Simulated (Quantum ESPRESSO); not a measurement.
# Bands of LaB₆ along high-symmetry lines

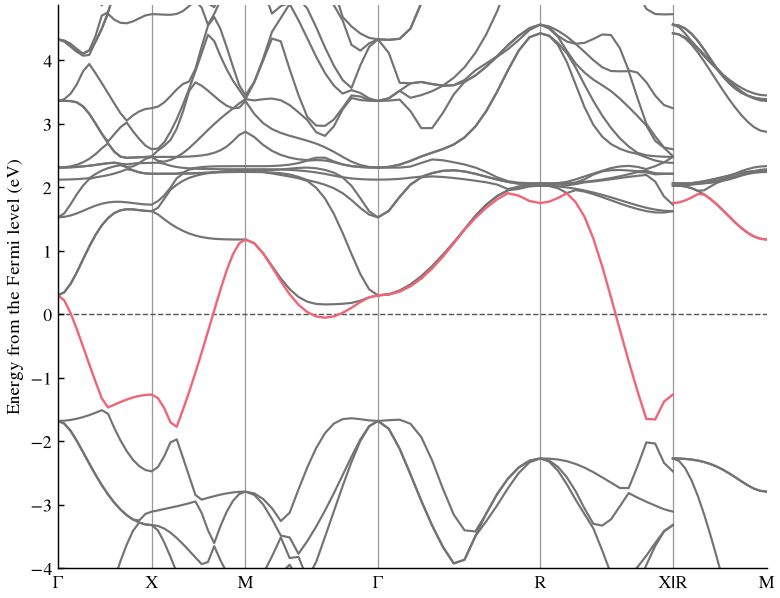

LaB₆, cubic, space group Pm3̄m (No. 221), with a = 4.157 Å. The bands below were taken from a PBEsol calculation by Quantum ESPRESSO (a plane-wave cutoff of 544 eV and 8 × 8 × 8 k-points). Zero is the Fermi level.

There is no gap: one band passes through the Fermi level on the path. It runs from −1.77 eV between X and M (about 27 % of the way from X) to 1.91 eV between R and Γ (about 20 % of the way from R).

Wall times in the study that this comes from, which may hold more runs than are used here (Quantum ESPRESSO's pw.x, PBEsol, LaB6, 7 atoms, cutoff 544.2 eV), all on 2 MPI ranks of Arm Neoverse V2, shared host:

| run | k-mesh | wall time |
| --- | --- | --- |
| SCF | 8×8×8 | 15 s |
| bands at fixed density | – | 30 s |

Each time is that of one step. Some steps read the files of earlier runs, which need not all be listed here.

[This study's Quantum ESPRESSO runs used version 7.5.]
